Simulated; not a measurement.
# BN (triplet): one geometry, many settings at distance B1–N2 = 3.534 Å

Aim: run BN (triplet) at one geometry under a spread of methods and options, and see what each costs and gives.

The runs use an electronic-structure code, Gaussian basis; the settings change from run to run.

12 further runs of the same task are left out: 11 that didn't finish, 1 set aside as unsound or not needed.

## (1) The geometry

The geometry derives from a PBE0/def2-TZVP stationary point (not a proven minimum). One bond is set to the value named and the two fragments are kept rigid.

2 atoms, charge 0, spin multiplicity 3.

Atoms are counted from 1 here; the program's logs count them from 0.

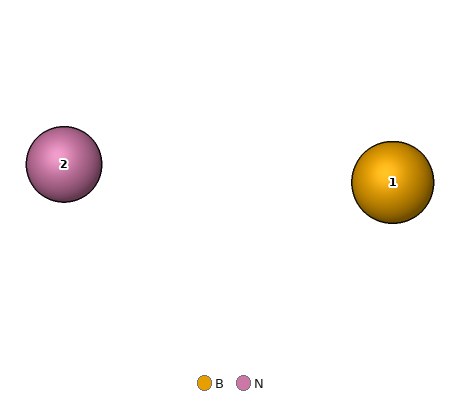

The geometry (boron amber, nitrogen pink); atoms are numbered from 1 in the order of the file.

As a file:

```xyz
2
charge 0, multiplicity 3
B     0.0000    0.0000    0.0000
N     0.0000    0.0000    3.5340
```

## (2) BCCD on ROHF/STO-3G

in.yaml

```yaml
crystal:
  periodic: [false, false, false]
  atoms:
    - {symbol: B, position_ang: [0.000000, 0.000000, 0.000000]}
    - {symbol: N, position_ang: [0.000000, 0.000000, 3.534000]}
basis:
  gaussian: {orbitals: STO-3G}
magnetization: {spin_polarized: false, initial_magnetization: 2}
correlation: {method: bccd, electrons: all}
output: {forces: true}
```

Launch:

```
dft run in.yaml --threads 1 --pin off --events-out ev --progress --plain --max-ram 2393MiB
```

Output:

```text
Functional definition: HF
  name "HF"
  cite "Fock, Z. Phys. 61, 126 (1930) doi:10.1007/BF01340294"
  parent pbe
  exchange = exact_x
  correlation = 0
117 factors; integrals over basis functions are off by at most 5.1e-5 eV
mean field evaluation 1: about -2107.4743 eV, gradient 3.2e0 eV
mean field evaluation 2: about -2107.4748 eV, gradient 3.2e0 eV
mean field evaluation 4: about -2107.4745 eV, gradient 2.5e0 eV
mean field evaluation 8: about -2114.2499 eV, gradient 2.4e0 eV
mean field evaluation 16: about -2114.4276 eV, gradient 1.9e-2 eV
mean field evaluation 32: about -2114.4377 eV, gradient 2.9e-9 eV
mean field evaluation 64: about -2114.4386 eV, gradient 9.1e-2 eV
mean field evaluation 96: about -2114.4502 eV, gradient 8.3e-2 eV
mean field evaluation 128: about -2114.4121 eV, gradient 9.6e-4 eV
mean field evaluation 160: about -2114.4339 eV, gradient 4.6e-3 eV
mean field evaluation 192: about -2106.8140 eV, gradient 4.0e-2 eV
mean field evaluation 224: about -2114.4516 eV, gradient 1.1e-6 eV
mean field evaluation 256: about -2114.4275 eV, gradient 4.9e-2 eV
mean field evaluation 288: about -2114.4121 eV, gradient 1.3e-3 eV
mean field evaluation 320: about -2114.4360 eV, gradient 3.2e-1 eV
mean field evaluation 352: about -2114.4198 eV, gradient 2.8e-3 eV
mean field evaluation 384: about -2107.5056 eV, gradient 4.3e-1 eV
mean field evaluation 416: about -2106.7878 eV, gradient 3.5e-4 eV
mean field evaluation 448: about -2106.7646 eV, gradient 8.9e-4 eV
mean field evaluation 480: about -2114.4377 eV, gradient 2.6e-3 eV
mean field evaluation 512: about -2114.4153 eV, gradient 1.1e-3 eV
mean field evaluation 544: about -2114.3921 eV, gradient 1.6e-1 eV
mean field evaluation 576: about -2114.4154 eV, gradient 3.8e-3 eV
mean field evaluation 608: about -2114.4198 eV, gradient 1.3e-2 eV
mean field evaluation 640: about -2114.4377 eV, gradient 4.6e-2 eV
mean field evaluation 672: about -2114.4377 eV, gradient 2.5e-3 eV
mean field evaluation 704: about -2114.4105 eV, gradient 3.8e-2 eV
mean field evaluation 736: about -2114.3926 eV, gradient 4.3e-3 eV
mean field -2114.45157948 eV, -77.7046623192 hartree, gradient 1.8e-6 eV, S^2 2.000000; 24 other end points of the search recorded, 0 dependent functions left out
[... 5 lines left out ...]
determinant -2114.45157948 eV, -77.7046623192 hartree, with singles and doubles -2116.47863072 eV, -77.7791550781 hartree
determinant -2114.43772275 eV, -77.7041530936 hartree, with singles and doubles -2116.58360537 eV, -77.7830128255 hartree
determinant -2114.43415890 eV, -77.7040221246 hartree, with singles and doubles -2116.57546454 eV, -77.7827136555 hartree
determinant -2114.42668939 eV, -77.7037476251 hartree, with singles and doubles -2116.50424565 eV, -77.7800964097 hartree
determinant -2114.41983400 eV, -77.7034956942 hartree, with singles and doubles -2116.78623729 eV, -77.7904594112 hartree
determinant -2114.41534723 eV, -77.7033308086 hartree, with singles and doubles -2116.34971406 eV, -77.7744174784 hartree
determinant -2114.41206317 eV, -77.7032101217 hartree, with singles and doubles -2116.31718269 eV, -77.7732219725 hartree
determinant -2114.41048601 eV, -77.7031521621 hartree, with singles and doubles -2117.42694732 eV, -77.8140050705 hartree
determinant -2114.39257319 eV, -77.7024938780 hartree, with singles and doubles -2115.41332890 eV, -77.7400059585 hartree
determinant -2111.92394567 eV, -77.6117734900 hartree, with singles and doubles -2118.05160754 eV, -77.8369609102 hartree
determinant -2111.92394567 eV, -77.6117734900 hartree, with singles and doubles -2120.00271130 eV, -77.9086626508 hartree
[... 1 line left out ...]
determinant -2111.44240809 eV, -77.5940773101 hartree, with singles and doubles -2118.06745737 eV, -77.8375433805 hartree
determinant -2111.44240809 eV, -77.5940773101 hartree, with singles and doubles -2120.00214117 eV, -77.9086416990 hartree
unrestricted determinant -2118.89986802 eV, -77.8681339077 hartree, S^2 2.9978
[... 1 line left out ...]
second order -4.97078433 eV of doubles, -0.11667590 eV of singles
[... 299 lines left out ...]
the amplitudes didn't converge, or were refused; trying again from first-order amplitudes
[... 59 lines left out ...]
WARN: these amplitudes may be one of several solutions (largest doubles amplitude 0.32, level shift 14.83 eV)
[... 1 line left out ...]
Total energy: -2120.00206714 eV, -77.9086389784 hartree
Atom 0 at     0.000000     0.000000     0.000000 Å, force    -0.000000    -0.000000     0.034694 eV/Å
Atom 1 at     0.000000     0.000000     3.534000 Å, force     0.000000     0.000000    -0.034694 eV/Å
Dipole moment:     0.000000     0.000000    -0.005767 e Å
```

Wall time 2.4 s (1 thread of Arm Neoverse V2, shared host).

From the report: correlation -8.0781 eV; largest double amplitude 0.32. The report flags that the cluster equations may have other roots.

## (3) CCSD(T) on ROHF/6-31G*

in.yaml

```yaml
crystal:
  periodic: [false, false, false]
  atoms:
    - {symbol: B, position_ang: [0.000000, 0.000000, 0.000000]}
    - {symbol: N, position_ang: [0.000000, 0.000000, 3.534000]}
basis:
  gaussian: {orbitals: "6-31G*"}
magnetization: {spin_polarized: false, initial_magnetization: 2}
correlation: {method: ccsd_t, electrons: valence}
scf: {lower_state_search: light}
```

Same command.

Output:

```text
Functional definition: HF
  name "HF"
  cite "Fock, Z. Phys. 61, 126 (1930) doi:10.1007/BF01340294"
  parent pbe
  exchange = exact_x
  correlation = 0
276 factors; integrals over basis functions are off by at most 7.8e-4 eV
mean field evaluation 1: about -2139.5996 eV, gradient 2.0e1 eV
mean field evaluation 2: about -2139.5998 eV, gradient 2.0e1 eV
mean field evaluation 4: about -2123.9977 eV, gradient 4.8e1 eV
mean field evaluation 8: about -2142.5499 eV, gradient 3.5e-1 eV
mean field evaluation 16: about -2141.9471 eV, gradient 5.5e0 eV
mean field evaluation 32: about -2143.1368 eV, gradient 6.7e-7 eV
mean field evaluation 64: about -2143.2532 eV, gradient 5.1e-5 eV
mean field evaluation 96: about -2143.2532 eV, gradient 2.7e-2 eV
mean field evaluation 128: about -2143.2120 eV, gradient 1.5e-1 eV
mean field evaluation 160: about -2143.1368 eV, gradient 7.9e-7 eV
mean field evaluation 192: about -2143.2358 eV, gradient 1.1e0 eV
mean field evaluation 224: about -2143.2772 eV, gradient 1.7e-1 eV
mean field evaluation 256: about -2143.1958 eV, gradient 1.7e-1 eV
mean field evaluation 288: about -2143.2031 eV, gradient 3.7e-1 eV
mean field evaluation 320: about -2143.2049 eV, gradient 1.4e-3 eV
mean field evaluation 352: about -2143.2532 eV, gradient 1.8e-3 eV
mean field evaluation 384: about -2143.0366 eV, gradient 6.6e0 eV
mean field evaluation 416: about -2143.2079 eV, gradient 4.9e-1 eV
mean field evaluation 448: about -2143.2264 eV, gradient 1.7e-2 eV
mean field evaluation 480: about -2143.1951 eV, gradient 6.2e-1 eV
mean field evaluation 512: about -2139.6706 eV, gradient 1.7e1 eV
mean field evaluation 544: about -2143.2515 eV, gradient 2.4e-1 eV
mean field evaluation 576: about -2143.2438 eV, gradient 1.9e-3 eV
mean field evaluation 608: about -2143.1759 eV, gradient 6.7e-3 eV
mean field evaluation 640: about -2143.2090 eV, gradient 4.6e-4 eV
mean field evaluation 672: about -2143.1368 eV, gradient 1.7e-4 eV
mean field evaluation 704: about -2140.1443 eV, gradient 9.5e0 eV
mean field evaluation 736: about -2143.3022 eV, gradient 3.0e-3 eV
mean field evaluation 768: about -2140.6165 eV, gradient 3.4e0 eV
mean field evaluation 800: about -2143.2264 eV, gradient 1.0e-2 eV
mean field evaluation 832: about -2143.2090 eV, gradient 3.7e-3 eV
mean field evaluation 864: about -2143.0923 eV, gradient 5.4e0 eV
mean field evaluation 896: about -2143.1048 eV, gradient 1.8e0 eV
mean field evaluation 928: about -2143.0930 eV, gradient 5.9e0 eV
mean field evaluation 960: about -2143.1759 eV, gradient 9.8e-3 eV
mean field evaluation 992: about -2143.2437 eV, gradient 1.1e0 eV
mean field evaluation 1024: about -2143.2438 eV, gradient 2.3e-2 eV
mean field evaluation 1056: about -2143.1381 eV, gradient 2.8e-1 eV
mean field evaluation 1088: about -2140.2588 eV, gradient 1.5e0 eV
mean field evaluation 1120: about -2140.8295 eV, gradient 4.9e0 eV
mean field evaluation 1152: about -2143.1961 eV, gradient 1.3e-2 eV
mean field evaluation 1184: about -2143.1759 eV, gradient 3.0e-3 eV
mean field evaluation 1216: about -2143.2432 eV, gradient 3.3e-1 eV
mean field evaluation 1248: about -2143.2438 eV, gradient 5.2e-4 eV
mean field evaluation 1280: about -2143.1342 eV, gradient 5.4e-1 eV
mean field evaluation 1312: about -2140.2458 eV, gradient 1.7e-4 eV
mean field evaluation 1344: about -2143.1961 eV, gradient 4.8e-2 eV
mean field evaluation 1376: about -2142.9517 eV, gradient 4.9e0 eV
mean field evaluation 1408: about -2143.2007 eV, gradient 1.1e0 eV
mean field evaluation 1440: about -2143.1759 eV, gradient 2.9e-4 eV
mean field evaluation 1472: about -2143.2464 eV, gradient 3.4e-2 eV
mean field evaluation 1504: about -2140.1906 eV, gradient 1.4e0 eV
mean field evaluation 1536: about -2142.5510 eV, gradient 3.2e-2 eV
mean field -2143.30218476 eV, -78.7649025075 hartree, gradient 8.4e-6 eV, S^2 2.000000; 30 other end points of the search recorded, 0 dependent functions left out
mean field evaluation 1568: about -2147.1880 eV, gradient 1.3e-6 eV
mean field evaluation 1600: about -2147.1177 eV, gradient 3.3e0 eV
mean field evaluation 1632: about -2147.1813 eV, gradient 1.3e-2 eV
mean field evaluation 1664: about -2147.1813 eV, gradient 2.5e-3 eV
mean field evaluation 1696: about -2147.1447 eV, gradient 1.3e-1 eV
mean field evaluation 1728: about -2142.5509 eV, gradient 6.7e-6 eV
determinant -2143.30218476 eV, -78.7649025075 hartree, with singles and doubles -2148.00641806 eV, -78.9377798926 hartree
determinant -2143.25323384 eV, -78.7631035942 hartree, with singles and doubles -2147.98829012 eV, -78.9371137032 hartree
determinant -2143.24379880 eV, -78.7627568629 hartree, with singles and doubles -2147.98106214 eV, -78.9368480799 hartree
determinant -2143.22644599 eV, -78.7621191589 hartree, with singles and doubles -2147.96977980 eV, -78.9364334613 hartree
determinant -2143.20901238 eV, -78.7614784857 hartree, with singles and doubles -2147.98311698 eV, -78.9369235939 hartree
determinant -2143.20410326 eV, -78.7612980789 hartree, with singles and doubles -2147.95025474 eV, -78.9357159288 hartree
determinant -2143.19613744 eV, -78.7610053405 hartree, with singles and doubles -2147.94381206 eV, -78.9354791646 hartree
determinant -2143.17588491 eV, -78.7602610738 hartree, with singles and doubles -2147.95194779 eV, -78.9357781472 hartree
determinant -2143.13675753 eV, -78.7588231690 hartree, with singles and doubles -2147.91859453 eV, -78.9345524375 hartree
determinant -2142.55087567 eV, -78.7372924076 hartree, with singles and doubles -2149.63107535 eV, -78.9974849467 hartree
determinant -2140.24583883 eV, -78.6525838662 hartree, with singles and doubles -2144.82033693 eV, -78.8206935707 hartree
determinant -2142.55087567 eV, -78.7372924076 hartree, with singles and doubles -2151.09668559 eV, -79.0513451298 hartree
mean field evaluation 1760: about -2142.5510 eV, gradient 3.2e-2 eV
determinant -2141.50327966 eV, -78.6987939643 hartree, with singles and doubles -2149.58655454 eV, -78.9958488372 hartree
determinant -2141.50327966 eV, -78.6987939643 hartree, with singles and doubles -2151.09577011 eV, -79.0513114864 hartree
unrestricted determinant -2147.18804713 eV, -78.9077053157 hartree, S^2 2.9978
2 core orbitals not correlated: weight in the atoms' cores, before any rotation towards them, 1.000 or more for the frozen orbitals, at most 0.000 for the correlated occupied ones
reference -2142.55087567 eV, -78.7372924076 hartree; 5, 3 occupied and 23, 25 virtual orbitals, 276 factors
second order -5.50215632 eV of doubles, -0.14558552 eV of singles
cycle   1  -8.54580883 eV  change    1.1e-6 eV  update   1.9e-6
cycle   2  -8.54580294 eV  change    5.9e-6 eV  update   1.7e-6
cycle   3  -8.54580232 eV  change    6.1e-7 eV  update   1.2e-6
perturbative correction -0.12097171 eV, -0.0044456284 hartree
WARN: these amplitudes may be one of several solutions (largest doubles amplitude 0.15, level shift 6.87 eV)
Total energy: -2151.21764970 eV, -79.0557904789 hartree
```

It took 3.3 s on 1 thread of Arm Neoverse V2, shared host.

From the report: correlation -8.6668 eV; T1 0.331; largest double amplitude 0.15. The report flags that the cluster equations may have other roots.

## (4) BCCD(T) on UHF/6-31G

in.yaml

```yaml
crystal:
  periodic: [false, false, false]
  atoms:
    - {symbol: B, position_ang: [0.000000, 0.000000, 0.000000]}
    - {symbol: N, position_ang: [0.000000, 0.000000, 3.534000]}
basis:
  gaussian: {orbitals: 6-31G}
magnetization: {spin_polarized: true, initial_magnetization: 2}
correlation: {method: bccd_t, electrons: outside_noble_gas}
```

The command is unchanged.

Output:

```text
Functional definition: HF
  name "HF"
  cite "Fock, Z. Phys. 61, 126 (1930) doi:10.1007/BF01340294"
  parent pbe
  exchange = exact_x
  correlation = 0
258 factors; integrals over basis functions are off by at most 2.8e-4 eV
mean field evaluation 1: about -2139.5279 eV, gradient 1.5e1 eV
mean field evaluation 2: about -2139.5295 eV, gradient 1.5e1 eV
mean field evaluation 4: about -2143.9418 eV, gradient 7.5e0 eV
mean field evaluation 8: about -2147.1014 eV, gradient 5.5e-1 eV
mean field evaluation 16: about -2147.1065 eV, gradient 2.5e-6 eV
mean field evaluation 32: about -2147.1065 eV, gradient 8.3e-5 eV
mean field evaluation 64: about -2147.1033 eV, gradient 2.5e-1 eV
mean field evaluation 96: about -2145.0648 eV, gradient 3.4e-1 eV
mean field evaluation 128: about -2145.1108 eV, gradient 7.9e-6 eV
mean field evaluation 160: about -2145.1093 eV, gradient 3.6e-2 eV
mean field evaluation 192: about -2145.1108 eV, gradient 1.8e-4 eV
mean field evaluation 224: about -2145.0646 eV, gradient 2.9e-2 eV
mean field evaluation 256: about -2147.0868 eV, gradient 9.0e-1 eV
mean field evaluation 288: about -2145.1016 eV, gradient 7.5e-1 eV
mean field evaluation 320: about -2145.1108 eV, gradient 2.7e-3 eV
mean field evaluation 352: about -2145.0646 eV, gradient 2.5e-4 eV
mean field evaluation 384: about -2145.1312 eV, gradient 1.1e-2 eV
mean field evaluation 416: about -2143.2105 eV, gradient 1.7e-1 eV
mean field evaluation 448: about -2143.2151 eV, gradient 3.4e-4 eV
mean field evaluation 480: about -2143.2032 eV, gradient 1.1e-2 eV
mean field evaluation 512: about -2143.2588 eV, gradient 1.2e-3 eV
mean field evaluation 544: about -2147.1065 eV, gradient 8.5e-4 eV
mean field evaluation 576: about -2145.1092 eV, gradient 4.0e-2 eV
mean field evaluation 608: about -2145.1108 eV, gradient 5.6e-4 eV
mean field evaluation 640: about -2145.1063 eV, gradient 4.3e-2 eV
mean field evaluation 672: about -2145.1084 eV, gradient 2.0e-3 eV
mean field evaluation 704: about -2145.1052 eV, gradient 4.8e-2 eV
mean field -2147.10654874 eV, -78.9047103051 hartree, gradient 2.5e-6 eV, S^2 2.993673; 18 other end points of the search recorded, 0 dependent functions left out
determinant -2147.10654874 eV, -78.9047103051 hartree, with singles and doubles -2149.19014794 eV, -78.9812811634 hartree
determinant -2147.09987050 eV, -78.9044648843 hartree, with singles and doubles -2149.17121911 eV, -78.9805855416 hartree
determinant -2145.13119895 eV, -78.8321175392 hartree, with singles and doubles -2148.42968654 eV, -78.9533347223 hartree
determinant -2145.11075269 eV, -78.8313661529 hartree, with singles and doubles -2148.06940695 eV, -78.9400946918 hartree
determinant -2145.10958321 eV, -78.8313231756 hartree, with singles and doubles -2148.36664726 eV, -78.9510180716 hartree
determinant -2145.10874403 eV, -78.8312923360 hartree, with singles and doubles -2148.30909108 eV, -78.9489029211 hartree
determinant -2145.10800803 eV, -78.8312652887 hartree, with singles and doubles -2148.04862471 eV, -78.9393309583 hartree
determinant -2145.10791411 eV, -78.8312618372 hartree, with singles and doubles -2148.02194166 eV, -78.9383503746 hartree
determinant -2145.06464412 eV, -78.8296716945 hartree, with singles and doubles -2146.93690435 eV, -78.8984759887 hartree
determinant -2147.10654874 eV, -78.9047103051 hartree, with singles and doubles -2149.19159933 eV, -78.9813345012 hartree
determinant -2147.09987050 eV, -78.9044648843 hartree, with singles and doubles -2149.17109267 eV, -78.9805808951 hartree
2 core orbitals not correlated: weight in the atoms' cores, before any rotation towards them, 1.000 or more for the frozen orbitals, at most 0.000 for the correlated occupied ones
reference -2147.10654874 eV, -78.9047103051 hartree; 5, 3 occupied and 11, 13 virtual orbitals, 258 factors
second order -1.36477979 eV of doubles, -0.00000000 eV of singles
cycle   1  -2.08451708 eV  change    5.3e-4 eV  update   1.6e-3
cycle   2  -2.08424104 eV  change    2.8e-4 eV  update   3.5e-4
cycle   3  -2.08424208 eV  change   -1.0e-6 eV  update   2.0e-4
cycle   4  -2.08434478 eV  change   -1.0e-4 eV  update   6.6e-5
cycle   5  -2.08437382 eV  change   -2.9e-5 eV  update   3.3e-5
cycle   6  -2.08436331 eV  change    1.1e-5 eV  update   1.6e-5
cycle   7  -2.08435808 eV  change    5.2e-6 eV  update   1.2e-5
cycle   8  -2.08435947 eV  change   -1.4e-6 eV  update   1.1e-5
cycle   9  -2.08436365 eV  change   -4.2e-6 eV  update   9.9e-6
cycle  10  -2.08436656 eV  change   -2.9e-6 eV  update   8.5e-6
cycle  11  -2.08436808 eV  change   -1.5e-6 eV  update   7.7e-6
cycle  12  -2.08437088 eV  change   -2.8e-6 eV  update   7.1e-6
cycle  13  -2.08437467 eV  change   -3.8e-6 eV  update   5.6e-6
perturbative correction -0.01684779 eV, -0.0006191450 hartree
Total energy: -2149.20777120 eV, -78.9819288064 hartree
```

Wall time 1.2 s (1 thread of Arm Neoverse V2, shared host).

From the report: ⟨S²⟩ of the determinant 2.994 (pure triplet: 2.00); correlation -2.1012 eV; largest double amplitude 0.15. The determinant is far from a pure spin state, so its energy mixes those of several spin states (harmless only where they are near-degenerate, as at dissociation).

[end of part 1 of 2]
